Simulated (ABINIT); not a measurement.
# Beyond one shot: LiBr (Fm-3m)

How far does self-consistency move the gap of LiBr (Fm-3m)?

Calculated with ABINIT 10.8.3; PBE and many-body steps on it, plane waves.

### 1. The starting structure

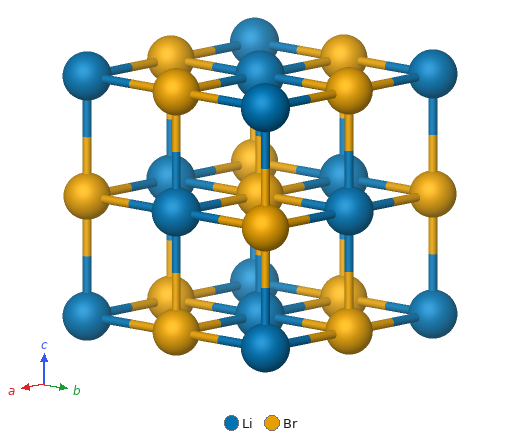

The cell as given, from a free direction (lithium blue, bromine orange). This picture shows the conventional cell, with its axes. Some periodic images of atoms are drawn too.

The cell and positions come from the Crystallography Open Database and are kept as given unless a step says otherwise.

### 2. Empty states on the mesh, 4×4×4 mesh, 40 bands

This step: ABINIT 10.8.3; DFT, PBE, plane waves, norm-conserving pseudopotentials.

The sums over transitions need many empty states on a uniform mesh; this step solves for them.

run.abi

```
acell 3*1.0 Angstrom
rprim 
  0.000000000000 2.750650000000 2.750650000000
  2.750650000000 0.000000000000 2.750650000000
  2.750650000000 2.750650000000 0.000000000000
ntypat 2
znucl 3 35
natom 2
typat 1 2
xred 
  0.000000000000 0.000000000000 0.000000000000
  0.500000000000 0.500000000000 0.500000000000
pp_dirpath "pseudos"
pseudos "Li.upf, Br.upf"
ecut 33
ngkpt 4 4 4
nshiftk 1
shiftk 0 0 0
kptopt 1
chksymbreak 0
iscf -2
irdden 1
istwfk *1
nband 40
nbdbuf 4
tolwfr 1e-09
nstep 60
prtvol 0
indata_prefix "in"
outdata_prefix "out"
tmpdata_prefix "tmp"
```

On the command line:

```console
> OMP_NUM_THREADS=1 mpirun -n 4 abinit run.abi > log
```

Numbers of over 12 decimals in the logs are rounded to 6 here.

Log:

```text
.Version 10.8.3 of ABINIT. v10.8.2 released Aug 2026.

 Symmetries : space group Fm -3 m (#225); Bravais cF (face-center cubic)
[... echo of the input left out ...]
== DATASET  1 ==================================================================
-   mpi_nproc: 4, omp_nthreads: 1 (-1 if OMP is not activated)

--- !DatasetInfo
iteration_state: {dtset: 1, }
dimensions: {natom: 2, nkpt: 8, mband: 40, nsppol: 1, nspinor: 1, nspden: 1, mpw: 2637, }
cutoff_energies: {ecut:  33.0, pawecutdg:  -1.0, }
[...]
1.25034    1.25034    1.25034    1.43374    1.43374    1.43374    1.48205    1.53480
   1.53480    1.70130    1.70130    1.70130    1.73116    1.73116    1.73116    1.73982
 prteigrs : prtvol=0 or 1, do not print more k-points.

== END DATASET(S) ==============================================================
================================================================================

 -outvars: echo values of variables after computation  --------
            nband          40
             nkpt           8
          spgroup         225
 [... the other variables as echoed above ...]

 Calculation completed.
```

It took 4.9 s on 4 MPI ranks of Intel Xeon Platinum 8488C (Sapphire Rapids), shared host; peak memory 0.29 GiB.

Numbers from this step:

```yaml
gap: 4.938 eV
k_of_the_valence_top: 0, 0, 0
k_of_the_conduction_bottom: 0, 0, 0
least_direct_gap: 4.938 eV
k_points_computed: 8
lowest_point_of_the_top_converged_band_above_the_valence_top: 41.71 eV
```

On this mesh the gap is 4.938 eV.

The density comes from a self-consistent run that is not shown.

### 3. Screening, 4×4×4 mesh, 36 bands, screening to 108.8 eV

The RPA dielectric matrix is built and inverted for each q.

This step: RPA screening on PBE, plane waves, norm-conserving pseudopotentials.

Changes to run.abi since step 2:

```diff
@@ -20,10 +20,11 @@
 chksymbreak 0
-iscf -2
-irdden 1
 istwfk *1
-nband 40
-nbdbuf 4
-tolwfr 1e-09
-nstep 60
-prtvol 0
+occopt 1
+irdwfk 1
+optdriver 3
+nband 36
+ecuteps 4
+inclvkb 2
+awtr 1
+symchi 1
 indata_prefix "in"
```

Log:

```text
.Version 10.8.3 of ABINIT. v10.8.2 released Aug 2026.

 Symmetries : space group Fm -3 m (#225); Bravais cF (face-center cubic)
[... echo of the input left out ...]
== DATASET  1 ==================================================================
-   mpi_nproc: 4, omp_nthreads: 1 (-1 if OMP is not activated)

--- !DatasetInfo
iteration_state: {dtset: 1, }
dimensions: {natom: 2, nkpt: 8, mband: 36, nsppol: 1, nspinor: 1, nspden: 1, mpw: 2637, }
cutoff_energies: {ecut:  33.0, pawecutdg:  -1.0, }
electrons: {nelect:   1.00000000E+01, charge:   0.00000000E+00, occopt:   1.00000000E+00, tsmear:   1.00000000E-02, }

 SCREENING: Calculation of the susceptibility and dielectric matrices

 Based on a program developped by R.W. Godby, V. Olevano, G. Onida, and L. Reining.
 Incorporated in ABINIT by V. Olevano, G.-M. Rignanese, and M. Torrent.
.Using double precision arithmetic ; gwpc =  8

[... cell and pseudopotentials left out ...]
--------------------------------------------------------------------------------

 ==== K-mesh for the wavefunctions ====
 Number of points in the irreducible wedge :     8
[... list of points left out ...]
 Together with 48 symmetry operations and time-reversal symmetry
 yields    64 points in the full Brillouin Zone.

 ==== Q-mesh for the screening function ====
 Number of points in the irreducible wedge :     8
[... list of points left out ...]
 Together with 48 symmetry operations and time-reversal symmetry
 yields    64 points in the full Brillouin Zone.

 setmesh: FFT mesh size selected  =    25x   25x   25
          total number of points  =        15625

 vcoul_init : cutoff-mode = AUXILIARY_FUNCTION
 q-points for optical limit:   1
     1)      0.000010    0.000020    0.000030

- screening: taking advantage of time-reversal symmetry
- Maximum band index for partially occupied states nbvw = 5
- Remaining bands to be divided among processors   nbcw = 31
- Number of bands treated by each node ~7

 Number of electrons calculated from density =   10.0000; Expected =   10.0000
 average of density, n =  0.035601
 r_s =    1.8857
 omega_plasma =   18.2008 [eV]

 calculating chi0 at frequencies [eV] :
  1    0.000000E+00    0.000000E+00
  2    0.000000E+00    1.820075E+01

--------------------------------------------------------------------------------
  q-point number  1        q = ( 0.000000, 0.000000, 0.000000) [r.l.u.]
--------------------------------------------------------------------------------
[... chi0 elements left out ...]
 For q-point:  0.000010 0.000020 0.000030
  dielectric constant =   3.3374
  dielectric constant without local fields =   3.9480

  Average fulfillment of the sum rule on Im[epsilon] for q-point    1 :     63.00  [%]
[... wings left out ...]
  q-point number  2        q = ( 0.250000, 0.000000, 0.000000) [r.l.u.]
--------------------------------------------------------------------------------
[... chi0 elements left out ...]
  Average fulfillment of the sum rule on Im[epsilon] for q-point    2 :     81.53  [%]

 [... 6 further q-points ...]
```

The job ended after 3.3 s (4 MPI ranks; peak memory 0.45 GiB; 12 s of CPU time).

This step gave:

```yaml
eps_infinity_with_local_fields_on_this_mesh_along_the_program_s_q_direction: 3.337
the_same_without_local_fields: 3.948
plasma_frequency: 18.20 eV
plane_waves_in_the_screening_matrix: 113
```

Local fields lower ε∞ by 15 %. On a Γ-centred mesh this coarse the value itself is usually too large, while a short band sum pulls it down.

### 4. G0W0

The self-energy is evaluated for the states that the input lists, and the levels follow from it, in one-shot runs by the linearised quasiparticle equation.

This step: G0W0 on PBE, plane waves, norm-conserving pseudopotentials.

Changes to run.abi since step 3:

```diff
@@ -23,8 +23,15 @@
 irdwfk 1
-optdriver 3
+optdriver 4
 nband 36
+gwcalctyp 0
+ecutsigx 33
+symsigma 1
+nkptgw 1
+kptgw 
+  0.0000000000 0.0000000000 0.0000000000
+bdgw 
+  3 9
 ecuteps 4
-inclvkb 2
-awtr 1
-symchi 1
+irdscr 1
+ppmodel 1
 indata_prefix "in"
```

Log:

```text
.Version 10.8.3 of ABINIT. v10.8.2 released Aug 2026.

 Symmetries : space group Fm -3 m (#225); Bravais cF (face-center cubic)
[... echo of the input left out ...]
== DATASET  1 ==================================================================
-   mpi_nproc: 4, omp_nthreads: 1 (-1 if OMP is not activated)

--- !DatasetInfo
iteration_state: {dtset: 1, }
dimensions: {natom: 2, nkpt: 8, mband: 36, nsppol: 1, nspinor: 1, nspden: 1, mpw: 2637, }
cutoff_energies: {ecut:  33.0, pawecutdg:  -1.0, }
electrons: {nelect:   1.00000000E+01, charge:   0.00000000E+00, occopt:   1.00000000E+00, tsmear:   1.00000000E-02, }

 SIGMA: Calculation of the GW corrections

 Based on a program developped by R.W. Godby, V. Olevano, G. Onida, and L. Reining.
 Incorporated in ABINIT by V. Olevano, G.-M. Rignanese, and M. Torrent.
.Using double precision arithmetic ; gwpc =  8

[... cell and pseudopotentials left out ...]
--------------------------------------------------------------------------------

 ==== K-mesh for the wavefunctions ====
 Number of points in the irreducible wedge :     8
[... list of points left out ...]
 Together with 48 symmetry operations and time-reversal symmetry
 yields    64 points in the full Brillouin Zone.

 ==== Q-mesh for screening function ====
 Number of points in the irreducible wedge :     8
[... list of points left out ...]
 Together with 48 symmetry operations and time-reversal symmetry
 yields    64 points in the full Brillouin Zone.

 vcoul_init : cutoff-mode = AUXILIARY_FUNCTION
 q-points for optical limit:   1
     1)      0.000010    0.000020    0.000030
 setmesh: FFT mesh size selected  =    40x   40x   40
          total number of points  =        64000

 Number of electrons calculated from density =   10.0000; Expected =   10.0000
 average of density, n =  0.035601
 r_s =    1.8857
 omega_plasma =   18.2008 [eV]

 === KS Band Gaps ===
  >>>> For spin  1
   Minimum direct gap =   4.9381 [eV], located at k-point      :   0.0000  0.0000  0.0000
   Fundamental gap    =   4.9381 [eV], Top of valence bands at :   0.0000  0.0000  0.0000
                                       Bottom of conduction at :   0.0000  0.0000  0.0000
 SIGMA fundamental parameters:
 PLASMON POLE MODEL  1
 number of plane-waves for SigmaX                 2637
 number of plane-waves for SigmaC and W            113
 number of plane-waves for wavefunctions          2637
 number of bands                                    36
 number of independent spin polarizations            1
 number of spinorial components                      1
 number of k-points in IBZ                           8
 number of q-points in IBZ                           8
 number of symmetry operations                      48
 number of k-points in BZ                           64
 number of q-points in BZ                           64
 number of frequencies for dSigma/dE                 9
 frequency step for dSigma/dE [eV]                0.25
 number of omega for Sigma on real axis              0
 max omega for Sigma on real axis  [eV]           0.00
 zcut for avoiding poles [eV]                     0.10

 EPSILON^-1 parameters (SCR file):
 dimension of the eps^-1 matrix on file            113
 dimension of the eps^-1 matrix used               113
 number of plane-waves for wavefunctions          2637
 number of bands                                    36
 number of q-points in IBZ                           8
 number of frequencies                               2
 number of real frequencies                          1
 number of imag frequencies                          1

 matrix elements of self-energy operator (all in [eV])

 Perturbative Calculation

--- !SelfEnergy_ee
iteration_state: {dtset: 1, }
kpoint     : [   0.000,    0.000,    0.000, ]
spin       : 1
KS_gap     :    4.938
QP_gap     :    6.868
Delta_QP_KS:    1.930
data: !SigmaeeData |
     Band     E0 <VxcDFT>   SigX SigC(E0)      Z dSigC/dE  Sig(E)    E-E0       E
        3   0.621 -13.199 -16.749   2.272   0.811  -0.233 -14.235  -1.036  -0.415
        4   0.621 -13.199 -16.749   2.272   0.811  -0.233 -14.235  -1.036  -0.415
        5   0.621 -13.199 -16.749   2.272   0.811  -0.233 -14.235  -1.036  -0.415
        6   5.559  -8.498  -4.276  -3.162   0.842  -0.187  -7.605   0.893   6.453
        7  11.140  -8.410  -3.721  -3.349   0.833  -0.201  -7.294   1.116  12.256
        8  11.140  -8.410  -3.721  -3.349   0.833  -0.201  -7.294   1.116  12.256
        9  11.140  -8.410  -3.721  -3.349   0.833  -0.201  -7.294   1.116  12.256

== END DATASET(S) ==============================================================
================================================================================

 -outvars: echo values of variables after computation  --------
           etotal      0.0000000000E+00
            nband          36
             nkpt           8
          spgroup         225
 [... the other variables as echoed above ...]

 Calculation completed.
```

The job ended after 2.3 s (4 MPI ranks; peak memory 0.15 GiB; 8.5 s of CPU time).

Numbers from this step:

* G0W0 gap on the points computed: 6.868 eV
* starting gap on the mesh: 4.938 eV
* k of the valence top: 0, 0, 0
* k of the conduction bottom: 0, 0, 0
* Z at the valence top: 0.811
* Z at the conduction bottom: 0.842
* least direct G0W0 gap on the computed points: 6.868 eV

The gap on the mesh goes from 4.94 eV to 6.87 eV, a correction of +1.93 eV.

### 5. QSGW, cycle 1

This step: QSGW on PBE, plane waves, norm-conserving pseudopotentials.

Changes to run.abi since step 4:

```diff
@@ -25,10 +25,24 @@
 nband 36
-gwcalctyp 0
+gwcalctyp 28
 ecutsigx 33
-symsigma 1
-nkptgw 1
+symsigma 0
+nkptgw 8
 kptgw 
   0.0000000000 0.0000000000 0.0000000000
+  0.2500000000 0.0000000000 0.0000000000
+  0.5000000000 0.0000000000 0.0000000000
+  0.2500000000 0.2500000000 0.0000000000
+  0.5000000000 0.2500000000 0.0000000000
+  -0.2500000000 0.2500000000 0.0000000000
+  0.5000000000 0.5000000000 0.0000000000
+  -0.2500000000 0.5000000000 0.2500000000
 bdgw 
-  3 9
+  1 15
+  1 15
+  1 15
+  1 15
+  1 15
+  1 15
+  1 15
+  1 15
 ecuteps 4
@@ -36,2 +50,3 @@
 ppmodel 1
+rhoqpmix 0.3
 indata_prefix "in"
```

Log:

```text
.Version 10.8.3 of ABINIT. v10.8.2 released Aug 2026.

 Symmetries : space group Fm -3 m (#225); Bravais cF (face-center cubic)
[... echo of the input left out ...]
== DATASET  1 ==================================================================
-   mpi_nproc: 4, omp_nthreads: 1 (-1 if OMP is not activated)

--- !DatasetInfo
iteration_state: {dtset: 1, }
dimensions: {natom: 2, nkpt: 8, mband: 36, nsppol: 1, nspinor: 1, nspden: 1, mpw: 2637, }
cutoff_energies: {ecut:  33.0, pawecutdg:  -1.0, }
electrons: {nelect:   1.00000000E+01, charge:   0.00000000E+00, occopt:   1.00000000E+00, tsmear:   1.00000000E-02, }

 SIGMA: Calculation of the GW corrections

 Based on a program developped by R.W. Godby, V. Olevano, G. Onida, and L. Reining.
 Incorporated in ABINIT by V. Olevano, G.-M. Rignanese, and M. Torrent.
.Using double precision arithmetic ; gwpc =  8

[... cell and pseudopotentials left out ...]
--------------------------------------------------------------------------------

 ==== K-mesh for the wavefunctions ====
 Number of points in the irreducible wedge :     8
[... list of points left out ...]
 Together with 48 symmetry operations and time-reversal symmetry
 yields    64 points in the full Brillouin Zone.

 ==== Q-mesh for screening function ====
 Number of points in the irreducible wedge :     8
[... list of points left out ...]
 Together with 48 symmetry operations and time-reversal symmetry
 yields    64 points in the full Brillouin Zone.

 vcoul_init : cutoff-mode = AUXILIARY_FUNCTION
 q-points for optical limit:   1
     1)      0.000010    0.000020    0.000030
 setmesh: FFT mesh size selected  =    40x   40x   40
          total number of points  =        64000

 Number of electrons calculated from density =   10.0000; Expected =   10.0000
[...]
QP_gap     :   10.080
Delta_QP_KS:    2.700
data: !SigmaeeData |
     Band     E_DFT   <VxcDFT>   E(N-1)  <Hhartree>   SigX  SigC[E(N-1)]    Z     dSigC/dE  Sig[E(N)]  DeltaE  E(N)_pert E(N)_diago
[...]
--- !SelfEnergy_ee
iteration_state: {dtset: 1, }
kpoint     : [  -0.250,    0.500,    0.250, ]
spin       : 1
KS_gap     :    9.153
QP_gap     :   12.083
Delta_QP_KS:    2.930
data: !SigmaeeData |
     Band     E_DFT   <VxcDFT>   E(N-1)  <Hhartree>   SigX  SigC[E(N-1)]    Z     dSigC/dE  Sig[E(N)]  DeltaE  E(N)_pert E(N)_diago
[...]
14    21.697    -8.167    21.697    29.864    -2.126    -4.863     1.000     0.000    -6.989     1.178    22.875    22.895
       15    21.697    -8.167    21.697    29.864    -2.126    -4.863     1.000     0.000    -6.989     1.178    22.875    22.895

 New Fermi energy :        1.096812E-01 Ha ,    2.984578E+00 eV
 New Exchange energy :    -4.050858E+00 Ha ,   -1.102295E+02 eV

 === QP Band Gaps ===
  >>>> For spin  1
   Minimum direct gap =   7.2853 [eV], located at k-point      :   0.0000  0.0000  0.0000
   Fundamental gap    =   7.2853 [eV], Top of valence bands at :   0.0000  0.0000  0.0000
                                       Bottom of conduction at :   0.0000  0.0000  0.0000

 writing QP data on file : out_QPS

 Convergence of QP corrections
 >>>>> For spin  1 <<<<<
.  kptgw no:  1; Maximum DeltaE = (  -9.496  -0.001) for band index:  1
.  kptgw no:  2; Maximum DeltaE = (  -9.495   0.000) for band index:  1
.  kptgw no:  3; Maximum DeltaE = (  -9.494   0.009) for band index:  1
[...]
.  kptgw no:  7; Maximum DeltaE = (  -9.488   0.009) for band index:  1
.  kptgw no:  8; Maximum DeltaE = (  -9.491   0.012) for band index:  1

== END DATASET(S) ==============================================================
================================================================================

 -outvars: echo values of variables after computation  --------
           etotal      0.0000000000E+00
            nband          36
             nkpt           8
          spgroup         225
 [... the other variables as echoed above ...]

 Calculation completed.
```

The job ended after 32 s (4 MPI ranks; peak memory 1 GiB).

Numbers from this step:

```yaml
quasiparticle_gap_on_the_mesh: 7.285 eV
gap_of_the_density_functional_on_the_mesh: 4.938 eV
k_of_the_valence_top: 0, 0, 0
k_of_the_conduction_bottom: 0, 0, 0
z_at_the_valence_top: 1
z_at_the_conduction_bottom: 1
least_direct_quasiparticle_gap_on_the_computed_points: 7.285 eV
```

Against G0W0 in ABINIT (4×4×4 mesh, 36 bands, screening to 108.8 eV, Godby-Needs plasmon pole), the gap moves by +0.417 eV.

(Continued in part 2 of 3.)

[Paths, hosts, dates, memory and timing lines, banners, echoed tables and standing remarks are left out of the program output.]

[Logs are printed without paths, hosts, clocks, repeated set-up lines and the standing remarks that a program may print on its own settings, such as how far it seeks lower states.]

[Runs of the session that timed out or met a known fault of the program may be left out.]

[Hosts, paths, dates, database ids (printed as entryN), source tags and the programs' standing remarks are cut or masked in the printed files.]

[G0W0 gaps are taken among the corrected bands and points alone; a level outside them can change the order at an edge.]

[Where the unnamed code stands beside ABINIT at settings called matched, ABINIT's density can come from a denser mesh and the files from another edition; pairs whose starting gaps differed by over 0.03 eV were left out, so agreement reads better than it is.]
